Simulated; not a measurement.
# Structure of CsCdCl₃

CsCdCl₃ (space group P6₃/mmc, No. 194), with a = 7.366 Å and c = 18.395 Å. The picture shows the structure after relaxing cell and atoms with PBEsol.

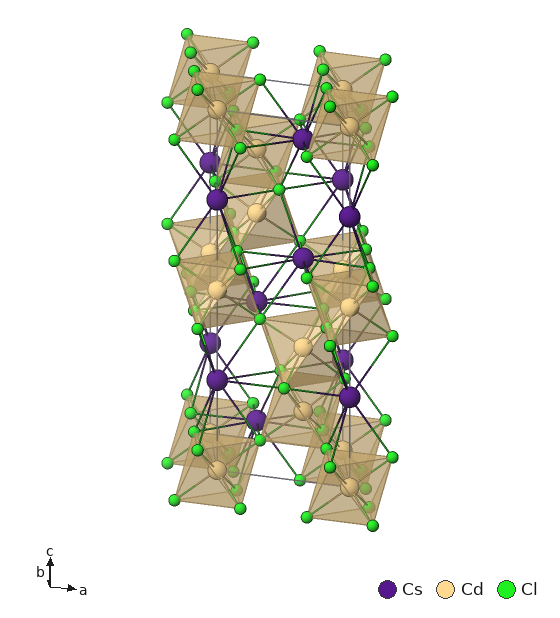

The Cd atoms sit inside the shaded polyhedra. Thin lines mark the conventional cell. Atoms beyond the cell are drawn where they complete the neighbours of those inside.

Of the 6 Cs atoms in the cell, 4 have twelve Cl neighbours, 3.68–3.75 Å away, at the corners of a cuboctahedron. The other 2 have twelve Cl neighbours, 3.68–3.75 Å away, at the corners of an anticuboctahedron. Around each Cd lie six Cl, at the corners of an octahedron, 2.59–2.63 Å away. The CdCl₆ octahedra share faces and corners with one another. Each Cl is bound to two Cd and four Cs. Taken together, the bonds run through the whole crystal in three dimensions.

The conventional cell holds 6 formula units in 864.3 Å³, which makes a density of 4.05 g/cm³.

Cost of the run (cell relaxation, PBEsol, CsCdCl3, 30 atoms, k-mesh 4×4×2, cutoff 420 eV): 2.6 min of wall time on 4 threads of Arm Neoverse V1, shared host.
